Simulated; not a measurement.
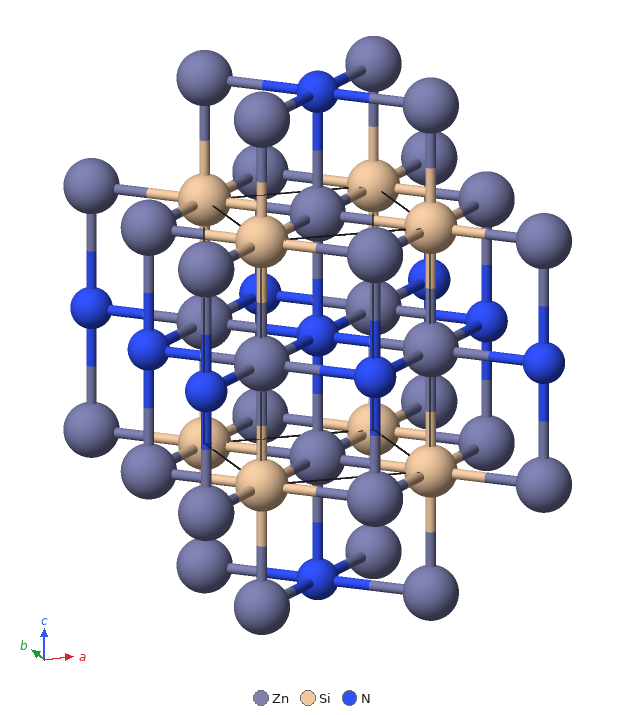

The crystal in a ball-and-stick representation, seen slightly off an axis. One conventional unit cell is framed, with atoms on its boundary repeated. Neighbours across the faces are drawn wherever a bond reaches them. Cell: a = 3.41 Å, b = 3.41 Å, c = 4.80 Å, α = 90.00°, β = 90.00°, γ = 90.00°.

The model was built from a structure type filled with these elements by a generator (whether the compound takes this form wasn't checked). Earlier steps of the study, as a rule a relaxation of our own, may have changed the cell and positions, so they can lie some per cent off the listed ones. A calculation with the program used it as input.

> Explain the picture.

The material is Zn$_{2}$SiN. Space group P4/mmm (No. 123), lattice primitive tetragonal. In the cell are 2 Zn, 1 Si, 1 N, which makes 1 formula unit. Si bonds to six Zn in an octahedral arrangement at about 2.4 Å. Each N has six Zn in an octahedral arrangement at about 2.4 Å. Zn takes two kinds of site: 1b with four N and two Si in an octahedral arrangement (about 2.4 Å to N, 2.4 Å to Si); 1c with four Si and two N in an octahedral arrangement (about 2.4 Å to Si, 2.4 Å to N). The bonds build a three-dimensional framework.

Theory: DFT PBE, scalar-relativistic, plane waves, PAW. Numerical settings: a cutoff energy of 420 eV, k-mesh 14×14×10, Gaussian smearing of 0.1 eV, no spin polarisation.

> Is it conducting or gapped at this level?

A metal: bands cross the Fermi level.

> List the Bader charges.

Zn +0.36 to +0.71 e; Si -0.04 e; N -1.02 e.

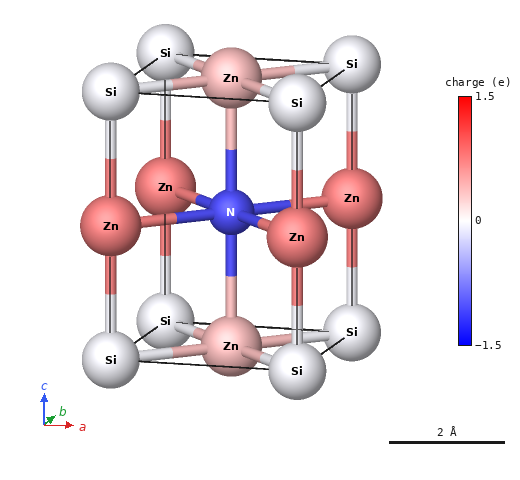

The atoms coloured by those charges. The run's cell of 4 atoms is drawn.

> Does this geometry sit at a stationary point of the energy?

Yes. All forces vanish to within 0.01 eV/Å. The pressure is 0.0 GPa, close to zero.

Time and hardware: the PBE single point behind this (4 atoms in its input) needed 3 min (wall time) on one thread of Intel Xeon at 2.5 GHz (Skylake/Cascade Lake), with a peak memory of 0.59 GiB. Command: `dft run input.yaml --threads 1 --pin off --max-ram 2560MiB --backend cpu --events-out ev --progress --plain --runs-dir out`. The host was shared, and the program was a development build.
